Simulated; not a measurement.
**AlGa₂H (triplet): one geometry, many settings**

Aim: run AlGa₂H (triplet) at one geometry under a spread of methods and options, and see what each costs and gives.

The runs use an electronic-structure code, Gaussian basis; the settings change from run to run.

31 further runs of the same task are left out: 2 for a known fault of the program, 17 that didn't finish, 12 set aside as unsound or not needed.

## 1. What is computed

The geometry is a PBE0/def2-TZVP stationary point (not a proven minimum). No spin-orbit coupling is included. The filled d shell of Ga may be among the frozen orbitals whatever the setting's name suggests; the logs give the count.

4 atoms, charge 0, spin multiplicity 3.

Atoms are counted from 1 here; the program's logs count them from 0.

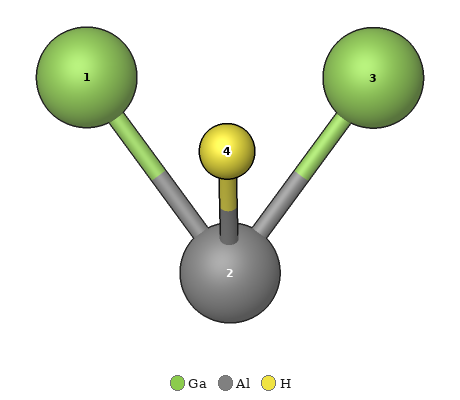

The geometry (gallium green, aluminium grey, hydrogen yellow); atoms are numbered from 1 in the order of the file.

## 2. MP2 on ROHF/6-31G

Input file in.yaml:

```yaml
crystal:
  periodic: [false, false, false]
  atoms:
    - {symbol: Ga, position_ang: [-0.004403, 0.336351, 1.508986]}
    - {symbol: Al, position_ang: [-0.022649, -1.725034, 0.000000]}
    - {symbol: Ga, position_ang: [-0.004403, 0.336351, -1.508986]}
    - {symbol: H, position_ang: [1.215461, -0.355847, 0.000000]}
basis:
  gaussian: {orbitals: 6-31G}
magnetization: {spin_polarized: false, initial_magnetization: 2}
correlation: {method: mp2, electrons: valence}
scf: {lower_state_search: off}
output: {forces: true}
```

Launch:

```console
> dft run in.yaml --threads 1 --pin off --events-out ev --progress --plain --max-ram 2393MiB
```

What it wrote:

```text
Functional definition: HF
  name "HF"
  cite "Fock, Z. Phys. 61, 126 (1930) doi:10.1007/BF01340294"
  parent pbe
  exchange = exact_x
  correlation = 0
these checks for a lower state are left out or cut short: starts, cluster_reference, orbital_swaps, neighbouring_geometries, increment
670 factors; integrals over basis functions are off by at most 1.9e-4 eV
mean field evaluation 1: about -111246.5728 eV, gradient 5.6e0 eV
mean field evaluation 2: about -111246.6238 eV, gradient 5.6e0 eV
mean field evaluation 4: about -111246.9759 eV, gradient 1.4e0 eV
mean field evaluation 8: about -111247.0021 eV, gradient 2.1e-1 eV
mean field -111247.00681116 eV, -4088.2520943807 hartree, gradient 4.0e-6 eV, S^2 2.000000; 0 other end points of the search recorded, 0 dependent functions left out
23 core orbitals not correlated: weight in the atoms' cores, before any rotation towards them, 1.000 or more for the frozen orbitals, at most 0.000 for the correlated occupied ones
reference -111247.00681116 eV, -4088.2520943807 hartree; 16, 14 occupied and 34, 36 virtual orbitals, 670 factors
second order -12.19389056 eV of doubles, -0.09523841 eV of singles
the calculation of the forces begins
mean field evaluation 16: about -111246.9430 eV, gradient 2.5e-1 eV
Total energy: -111259.29594013 eV, -4088.7037115405 hartree
Atom 0 at    -0.004403     0.336351     1.508986 Å, force    -0.053750     0.306430     0.236729 eV/Å
Atom 1 at    -0.022649    -1.725034     0.000000 Å, force    -0.182617    -0.745678     0.000000 eV/Å
Atom 2 at    -0.004403     0.336351    -1.508986 Å, force    -0.053750     0.306430    -0.236729 eV/Å
Atom 3 at     1.215461    -0.355847     0.000000 Å, force     0.290116     0.132818    -0.000000 eV/Å
Dipole moment:    -0.054464     0.028639    -0.000000 e Å
Checks for a lower state left out: starts, cluster_reference, orbital_swaps, neighbouring_geometries, increment
```

It took 4.1 s on 1 thread of Arm Neoverse V2, shared host.

## 3. MP2 on ROHF/cc-pVDZ

in.yaml: that of step 2 with these lines changed.

```diff
@@ -8,6 +8,5 @@
 basis:
-  gaussian: {orbitals: 6-31G}
+  gaussian: {orbitals: cc-pVDZ}
 magnetization: {spin_polarized: false, initial_magnetization: 2}
-correlation: {method: mp2, electrons: valence}
-scf: {lower_state_search: off}
-output: {forces: true}
+hamiltonian: {pseudopotentials: {relativity: none}}
+correlation: {method: mp2, electrons: outside_noble_gas}
```

Same command.

What it wrote:

```text
Functional definition: HF
  name "HF"
  cite "Fock, Z. Phys. 61, 126 (1930) doi:10.1007/BF01340294"
  parent pbe
  exchange = exact_x
  correlation = 0
872 factors; integrals over basis functions are off by at most 9.5e-4 eV
mean field evaluation 1: about -111263.5293 eV, gradient 6.8e0 eV
mean field evaluation 2: about -111263.5363 eV, gradient 6.8e0 eV
mean field evaluation 4: about -111263.9587 eV, gradient 1.2e0 eV
mean field evaluation 8: about -111263.9890 eV, gradient 3.1e-2 eV
mean field evaluation 16: about -111263.3255 eV, gradient 5.2e-2 eV
mean field evaluation 32: about -111263.8827 eV, gradient 1.1e0 eV
mean field -111263.98901710 eV, -4088.8761789380 hartree, gradient 8.0e-7 eV, S^2 2.000000; 10 other end points of the search recorded, 0 dependent functions left out
mean field evaluation 64: about -111264.2270 eV, gradient 3.6e-1 eV
mean field evaluation 96: about -111263.5502 eV, gradient 3.6e-1 eV
33 core orbitals not correlated: weight in the atoms' cores, before any rotation towards them, 0.999 or more for the frozen orbitals, at most 0.001 for the correlated occupied ones
reference -111263.98901710 eV, -4088.8761789380 hartree; 6, 4 occupied and 38, 40 virtual orbitals, 872 factors
second order -4.46675819 eV of doubles, -0.11081828 eV of singles
Total energy: -111268.56659357 eV, -4089.0444017703 hartree
```

It took 15 s on 1 thread of Arm Neoverse V2, shared host.

## 4. MP2 on UHF/cc-pVDZ

in.yaml: that of step 3 with these lines changed.

```diff
@@ -9,4 +9,4 @@
   gaussian: {orbitals: cc-pVDZ}
-magnetization: {spin_polarized: false, initial_magnetization: 2}
-hamiltonian: {pseudopotentials: {relativity: none}}
+magnetization: {spin_polarized: true, initial_magnetization: 2}
 correlation: {method: mp2, electrons: outside_noble_gas}
+output: {forces: true}
```

Same command.

What it wrote:

```text
Functional definition: HF
  name "HF"
  cite "Fock, Z. Phys. 61, 126 (1930) doi:10.1007/BF01340294"
  parent pbe
  exchange = exact_x
  correlation = 0
872 factors; integrals over basis functions are off by at most 9.5e-4 eV
mean field evaluation 1: about -111263.5044 eV, gradient 5.9e0 eV
mean field evaluation 2: about -111263.5117 eV, gradient 5.9e0 eV
mean field evaluation 4: about -111264.1589 eV, gradient 1.3e0 eV
mean field evaluation 8: about -111264.2350 eV, gradient 2.3e-1 eV
mean field evaluation 16: about -111263.5431 eV, gradient 1.4e-1 eV
mean field evaluation 32: about -111263.6110 eV, gradient 5.3e0 eV
mean field evaluation 64: about -111263.5440 eV, gradient 2.3e-3 eV
mean field -111264.24211239 eV, -4088.8854800184 hartree, gradient 4.4e-6 eV, S^2 2.085666; 11 other end points of the search recorded, 0 dependent functions left out
33 core orbitals not correlated: weight in the atoms' cores, before any rotation towards them, 0.999 or more for the frozen orbitals, at most 0.001 for the correlated occupied ones
reference -111264.24211239 eV, -4088.8854800184 hartree; 6, 4 occupied and 38, 40 virtual orbitals, 872 factors
second order -4.21094687 eV of doubles, -0.00000000 eV of singles
the calculation of the forces begins
Total energy: -111268.45305926 eV, -4089.0402294615 hartree
Atom 0 at    -0.004403     0.336351     1.508986 Å, force    -0.031219     0.239512     0.100317 eV/Å
Atom 1 at    -0.022649    -1.725034     0.000000 Å, force    -0.052586    -0.495210     0.000000 eV/Å
Atom 2 at    -0.004403     0.336351    -1.508986 Å, force    -0.031219     0.239512    -0.100317 eV/Å
Atom 3 at     1.215461    -0.355847     0.000000 Å, force     0.115023     0.016186    -0.000000 eV/Å
Dipole moment:    -0.049897     0.022558    -0.000000 e Å
```

Run time: 15 s. Hardware: 1 thread of Arm Neoverse V2, shared host.

From the report: ⟨S²⟩ of the determinant 2.086 (pure triplet: 2.00).

## 5. CCSD on ROHF/6-31G

in.yaml: that of step 4 with these lines changed.

```diff
@@ -8,5 +8,6 @@
 basis:
-  gaussian: {orbitals: cc-pVDZ}
-magnetization: {spin_polarized: true, initial_magnetization: 2}
-correlation: {method: mp2, electrons: outside_noble_gas}
+  gaussian: {orbitals: 6-31G}
+magnetization: {spin_polarized: false, initial_magnetization: 2}
+correlation: {method: ccsd, electrons: outside_noble_gas, diis_vectors: 2}
+accuracy: high
 output: {forces: true}
```

The command is unchanged.

What it wrote:

```text
Functional definition: HF
  name "HF"
  cite "Fock, Z. Phys. 61, 126 (1930) doi:10.1007/BF01340294"
  parent pbe
  exchange = exact_x
  correlation = 0
1281 factors; integrals over basis functions are off by at most 4.3e-9 eV
mean field evaluation 1: about -111246.5464 eV, gradient 5.5e0 eV
mean field evaluation 2: about -111246.6217 eV, gradient 5.6e0 eV
mean field evaluation 4: about -111246.9753 eV, gradient 1.4e0 eV
mean field evaluation 8: about -111247.0024 eV, gradient 2.1e-1 eV
mean field evaluation 16: about -111247.0072 eV, gradient 5.9e-8 eV
mean field evaluation 32: about -111247.0071 eV, gradient 1.5e-3 eV
mean field evaluation 64: about -111246.4213 eV, gradient 5.0e-1 eV
mean field evaluation 96: about -111246.9002 eV, gradient 1.4e0 eV
mean field evaluation 128: about -111243.7943 eV, gradient 7.0e0 eV
mean field evaluation 160: about -111245.7711 eV, gradient 2.2e-1 eV
mean field evaluation 192: about -111245.0227 eV, gradient 2.9e-3 eV
mean field evaluation 224: about -111244.4198 eV, gradient 1.7e-2 eV
mean field evaluation 256: about -111244.2866 eV, gradient 3.5e-3 eV
mean field evaluation 288: about -111243.6946 eV, gradient 4.1e0 eV
mean field evaluation 320: about -111243.6095 eV, gradient 1.2e-1 eV
mean field evaluation 352: about -111244.0130 eV, gradient 2.1e0 eV
mean field evaluation 384: about -111246.2854 eV, gradient 1.8e0 eV
mean field evaluation 416: about -111244.4654 eV, gradient 1.6e0 eV
mean field evaluation 448: about -111244.3085 eV, gradient 8.4e-1 eV
mean field evaluation 480: about -111243.2794 eV, gradient 5.3e0 eV
mean field evaluation 512: about -111245.7907 eV, gradient 8.5e-1 eV
mean field evaluation 544: about -111245.0227 eV, gradient 3.4e-2 eV
mean field evaluation 576: about -111244.5992 eV, gradient 1.9e0 eV
mean field -111247.00715007 eV, -4088.2521068352 hartree, gradient 5.9e-8 eV, S^2 2.000000; 20 other end points of the search recorded, 0 dependent functions left out
mean field evaluation 608: about -111246.5340 eV, gradient 4.9e0 eV
mean field evaluation 640: about -111247.2090 eV, gradient 3.7e-1 eV
mean field evaluation 672: about -111246.5035 eV, gradient 4.0e-1 eV
determinant -111247.00715007 eV, -4088.2521068352 hartree, with singles and doubles -111250.81706700 eV, -4088.3921187001 hartree
determinant -111246.36447142 eV, -4088.2284888307 hartree, with singles and doubles -111250.20922221 eV, -4088.3697808161 hartree
determinant -111245.76673486 eV, -4088.2065224173 hartree, with singles and doubles -111249.60783968 eV, -4088.3476804155 hartree
determinant -111245.02266544 eV, -4088.1791783701 hartree, with singles and doubles -111249.02919716 eV, -4088.3264156953 hartree
determinant -111244.41985375 eV, -4088.1570254494 hartree, with singles and doubles -111248.50024857 eV, -4088.3069771932 hartree
determinant -111244.34564972 eV, -4088.1542985016 hartree, with singles and doubles -111248.47348568 eV, -4088.3059936751 hartree
determinant -111244.28662413 eV, -4088.1521293511 hartree, with singles and doubles -111248.38520442 eV, -4088.3027493987 hartree
determinant -111243.90852752 eV, -4088.1382345570 hartree, with singles and doubles -111247.66067581 eV, -4088.2761234634 hartree
determinant -111243.72566399 eV, -4088.1315144462 hartree, with singles and doubles -111247.74592424 eV, -4088.2792562855 hartree
determinant -111243.61044670 eV, -4088.1272802889 hartree, with singles and doubles -111247.76690170 eV, -4088.2800271929 hartree
determinant -111243.58786953 eV, -4088.1264505932 hartree, with singles and doubles -111247.47984294 eV, -4088.2694779780 hartree
33 core orbitals not correlated: weight in the atoms' cores, before any rotation towards them, 0.997 or more for the frozen orbitals, at most 0.002 for the correlated occupied ones
reference -111247.00715007 eV, -4088.2521068352 hartree; 6, 4 occupied and 34, 36 virtual orbitals, 1281 factors
second order -2.92332141 eV of doubles, -0.09366653 eV of singles
cycle   1  -3.80594606 eV  change   -1.1e-1 eV  update   1.6e-2
cycle   2  -3.81301058 eV  change   -7.1e-3 eV  update   4.6e-3
cycle   3  -3.81402145 eV  change   -1.0e-3 eV  update   2.0e-3
cycle   4  -3.81462916 eV  change   -6.1e-4 eV  update   1.2e-3
cycle   5  -3.81474325 eV  change   -1.1e-4 eV  update   8.0e-4
cycle   6  -3.81497234 eV  change   -2.3e-4 eV  update   3.9e-4
cycle   7  -3.81496335 eV  change    9.0e-6 eV  update   2.0e-4
cycle   8  -3.81499251 eV  change   -2.9e-5 eV  update   1.0e-4
cycle   9  -3.81497576 eV  change    1.7e-5 eV  update   6.7e-5
cycle  10  -3.81497876 eV  change   -3.0e-6 eV  update   3.8e-5
cycle  11  -3.81496687 eV  change    1.2e-5 eV  update   2.4e-5
cycle  12  -3.81496372 eV  change    3.2e-6 eV  update   1.6e-5
cycle  13  -3.81495806 eV  change    5.7e-6 eV  update   9.5e-6
cycle  14  -3.81495674 eV  change    1.3e-6 eV  update   6.8e-6
cycle  15  -3.81495482 eV  change    1.9e-6 eV  update   4.6e-6
cycle  16  -3.81495473 eV  change    8.7e-8 eV  update   3.2e-6
cycle  17  -3.81495461 eV  change    1.2e-7 eV  update   1.9e-6
cycle  18  -3.81495499 eV  change   -3.8e-7 eV  update   1.3e-6
cycle  19  -3.81495506 eV  change   -7.4e-8 eV  update   7.3e-7
cycle  20  -3.81495523 eV  change   -1.7e-7 eV  update   4.9e-7
cycle  21  -3.81495531 eV  change   -8.0e-8 eV  update   3.5e-7
cycle  22  -3.81495537 eV  change   -5.8e-8 eV  update   2.0e-7
cycle  23  -3.81495540 eV  change   -3.2e-8 eV  update   1.5e-7
cycle  24  -3.81495540 eV  change  -8.6e-10 eV  update   1.3e-7
cycle  25  -3.81495541 eV  change   -1.3e-8 eV  update   9.9e-8
cycle  26  -3.81495543 eV  change   -1.6e-8 eV  update   6.8e-8
cycle  27  -3.81495542 eV  change    5.4e-9 eV  update   5.0e-8
cycle  28  -3.81495540 eV  change    2.6e-8 eV  update   4.0e-8
cycle  29  -3.81495558 eV  change   -1.8e-7 eV  update   1.3e-7
cycle  30  -3.81495559 eV  change   -7.6e-9 eV  update   5.8e-8
cycle  31  -3.81495560 eV  change   -1.3e-8 eV  update   2.8e-8
cycle  32  -3.81495559 eV  change    7.3e-9 eV  update   1.5e-8
cycle  33  -3.81495559 eV  change   2.5e-10 eV  update   8.2e-9
cycle  34  -3.81495559 eV  change    2.6e-9 eV  update   3.9e-9
cycle  35  -3.81495559 eV  change  -9.6e-11 eV  update   2.0e-9
cycle  36  -3.81495559 eV  change   5.3e-10 eV  update   1.1e-9
the calculation of the forces begins
Total energy: -111250.82210566 eV, -4088.3923038673 hartree
Atom 0 at    -0.004403     0.336351     1.508986 Å, force    -0.073289     0.502612     0.582729 eV/Å
Atom 1 at    -0.022649    -1.725034     0.000000 Å, force    -0.210430    -1.141170     0.000000 eV/Å
Atom 2 at    -0.004403     0.336351    -1.508986 Å, force    -0.073289     0.502612    -0.582729 eV/Å
Atom 3 at     1.215461    -0.355847     0.000000 Å, force     0.357008     0.135946     0.000000 eV/Å
Dipole moment:    -0.065649     0.068316     0.000000 e Å
```

Wall time 46 s (1 thread of Arm Neoverse V2, shared host); peak memory 0.31 GiB.

From the report: correlation -3.8150 eV; T1 0.037; largest double amplitude 0.06.

## 6. BCCD(T) on UHF/cc-pVDZ

Input file in.yaml:

```yaml
crystal:
  periodic: [false, false, false]
  atoms:
    - {symbol: Ga, position_ang: [-0.004403, 0.336351, 1.508986]}
    - {symbol: Al, position_ang: [-0.022649, -1.725034, 0.000000]}
    - {symbol: Ga, position_ang: [-0.004403, 0.336351, -1.508986]}
    - {symbol: H, position_ang: [1.215461, -0.355847, 0.000000]}
basis:
  gaussian: {orbitals: cc-pVDZ, fitting: {mean_field: def2-universal-jkfit}, point_charges: [{charge: -0.50, position_ang: [5.812, -0.656, 0.860]}]}
magnetization: {spin_polarized: true, initial_magnetization: 2}
correlation: {method: bccd_t, electrons: outside_noble_gas, diis_vectors: 4}
```

Same command.

What it wrote:

```text
Functional definition: HF
  name "HF"
  cite "Fock, Z. Phys. 61, 126 (1930) doi:10.1007/BF01340294"
  parent pbe
  exchange = exact_x
  correlation = 0
678 factors; integrals over basis functions are off by at most 3.5e-1 eV
mean field evaluation 1: about -111263.5421 eV, gradient 5.7e0 eV
mean field evaluation 2: about -111264.0493 eV, gradient 2.4e0 eV
mean field evaluation 4: about -111264.2180 eV, gradient 5.7e-1 eV
mean field evaluation 8: about -111264.2499 eV, gradient 4.2e-3 eV
mean field evaluation 16: about -111264.2429 eV, gradient 2.3e-1 eV
mean field evaluation 32: about -111264.2499 eV, gradient 7.0e-4 eV
mean field evaluation 64: about -111264.0067 eV, gradient 1.4e0 eV
mean field evaluation 96: about -111263.0511 eV, gradient 8.6e-1 eV
mean field evaluation 128: about -111262.1877 eV, gradient 1.5e0 eV
mean field evaluation 160: about -111261.8573 eV, gradient 7.5e-1 eV
mean field evaluation 192: about -111261.4826 eV, gradient 5.1e-1 eV
mean field -111264.24994986 eV, -4088.8857680399 hartree, gradient 2.2e-6 eV, S^2 2.090062; 12 other end points of the search recorded, 0 dependent functions left out
determinant -111264.24994986 eV, -4088.8857680399 hartree, with singles and doubles -111269.49285131 eV, -4089.0784411146 hartree
determinant -111263.55192732 eV, -4088.8601161849 hartree, with singles and doubles -111268.88100104 eV, -4089.0559560317 hartree
determinant -111263.04106472 eV, -4088.8413423305 hartree, with singles and doubles -111268.30633943 eV, -4089.0348376070 hartree
determinant -111262.62398539 eV, -4088.8260149479 hartree, with singles and doubles -111267.15433341 eV, -4088.9925021669 hartree
determinant -111262.31416712 eV, -4088.8146293365 hartree, with singles and doubles -111267.68808654 eV, -4089.0121172326 hartree
determinant -111261.92078863 eV, -4088.8001729434 hartree, with singles and doubles -111267.12384816 eV, -4088.9913818545 hartree
33 core orbitals not correlated: weight in the atoms' cores, before any rotation towards them, 0.999 or more for the frozen orbitals, at most 0.001 for the correlated occupied ones
reference -111264.24994986 eV, -4088.8857680399 hartree; 6, 4 occupied and 38, 40 virtual orbitals, 678 factors
second order -4.19964257 eV of doubles, -0.00000000 eV of singles
cycle   1  -5.22835495 eV  change    1.5e-2 eV  update   1.3e-2
cycle   2  -5.22672847 eV  change    1.6e-3 eV  update   5.7e-3
cycle   3  -5.22287633 eV  change    3.9e-3 eV  update   4.2e-3
cycle   4  -5.22229911 eV  change    5.8e-4 eV  update   2.5e-3
cycle   5  -5.22327288 eV  change   -9.7e-4 eV  update   1.1e-3
cycle   6  -5.22324860 eV  change    2.4e-5 eV  update   5.6e-4
cycle   7  -5.22331618 eV  change   -6.8e-5 eV  update   3.0e-4
cycle   8  -5.22322348 eV  change    9.3e-5 eV  update   1.7e-4
cycle   9  -5.22323420 eV  change   -1.1e-5 eV  update   1.0e-4
cycle  10  -5.22322819 eV  change    6.0e-6 eV  update   7.7e-5
cycle  11  -5.22323310 eV  change   -4.9e-6 eV  update   5.7e-5
cycle  12  -5.22324660 eV  change   -1.4e-5 eV  update   4.3e-5
cycle  13  -5.22324746 eV  change   -8.5e-7 eV  update   3.1e-5
cycle  14  -5.22324985 eV  change   -2.4e-6 eV  update   2.2e-5
cycle  15  -5.22324531 eV  change    4.5e-6 eV  update   1.6e-5
cycle  16  -5.22324367 eV  change    1.6e-6 eV  update   1.0e-5
perturbative correction -0.31891910 eV, -0.0117200606 hartree
Total energy: -111269.79211263 eV, -4089.0894387651 hartree
```

Wall time 30 s (1 thread of Arm Neoverse V2, shared host).

From the report: ⟨S²⟩ of the determinant 2.090 (pure triplet: 2.00); correlation -5.5422 eV; largest double amplitude 0.06.

## 7. NEVPT4(SD)(6,5)/STO-3G

Input file in.yaml:

```yaml
crystal:
  periodic: [false, false, false]
  atoms:
    - {symbol: Ga, position_ang: [-0.004403, 0.336351, 1.508986]}
    - {symbol: Al, position_ang: [-0.022649, -1.725034, 0.000000]}
    - {symbol: Ga, position_ang: [-0.004403, 0.336351, -1.508986]}
    - {symbol: H, position_ang: [1.215461, -0.355847, 0.000000]}
basis:
  gaussian: {orbitals: STO-3G}
magnetization: {spin_polarized: false, initial_magnetization: 2}
correlation: {method: fic_nevpt4_sd, electrons: outside_noble_gas, active_space: {window: {electrons: 6, orbitals: 5}, states: [{multiplicity: 3, weights: [0.5, 1]}, {multiplicity: 5, weights: [1]}]}}
scf: {lower_state_search: full}
```

Launched as before.

What it wrote:

```text
Functional definition: HF
  name "HF"
  cite "Fock, Z. Phys. 61, 126 (1930) doi:10.1007/BF01340294"
  parent pbe
  exchange = exact_x
  correlation = 0
644 factors; integrals over basis functions are off by at most 3.3e-8 eV
mean field evaluation 1: about -109962.2421 eV, gradient 1.0e1 eV
mean field evaluation 2: about -109962.2613 eV, gradient 1.0e1 eV
mean field evaluation 4: about -109963.6792 eV, gradient 3.2e0 eV
mean field evaluation 8: about -109964.3251 eV, gradient 3.4e0 eV
mean field evaluation 16: about -109974.0153 eV, gradient 7.9e-2 eV
mean field evaluation 32: about -109974.0168 eV, gradient 5.1e-2 eV
mean field evaluation 64: about -109967.4591 eV, gradient 9.2e0 eV
mean field evaluation 96: about -109962.2423 eV, gradient 1.0e1 eV
mean field evaluation 128: about -109964.1587 eV, gradient 9.2e-1 eV
mean field evaluation 160: about -109913.4909 eV, gradient 1.0e2 eV
mean field evaluation 192: about -109918.0404 eV, gradient 9.6e1 eV
mean field evaluation 224: about -109968.4069 eV, gradient 7.9e0 eV
mean field evaluation 256: about -109974.0119 eV, gradient 1.4e-2 eV
mean field evaluation 288: about -109974.0202 eV, gradient 8.8e-3 eV
mean field evaluation 320: about -109963.4534 eV, gradient 1.3e1 eV
mean field evaluation 352: about -109969.8003 eV, gradient 6.3e-2 eV
mean field -109974.02026494 eV, -4041.4707016683 hartree, gradient 6.1e-6 eV, S^2 2.000000; 15 other end points of the search recorded, 0 dependent functions left out
reference -109974.02026494 eV, -4041.4707016683 hartree; 39, 37 occupied and 7, 9 virtual orbitals, 644 factors
state -109974.68354010 eV, -4041.4950765807 hartree
state -109974.53728712 eV, -4041.4897018829 hartree
state -109974.68354010 eV, -4041.4950765807 hartree; corrected -109978.40063836 eV, -4041.6316774224 hartree
state -109974.53728712 eV, -4041.4897018829 hartree; corrected -109978.19810575 eV, -4041.6242344863 hartree
state -109974.66584288 eV, -4041.4944262200 hartree
state -109974.66584288 eV, -4041.4944262200 hartree; corrected -109978.28903876 eV, -4041.6275762128 hartree
Total energy: -109978.27498548 eV, -4041.6270597641 hartree
```

Run time: 41 s. Hardware: 1 thread of Arm Neoverse V2, shared host.

From the report: 100 determinants; active occupations (of the averaged states) 1.98, 1.18, 1.00, 1.00, 0.84.

[end of part 1 of 2]
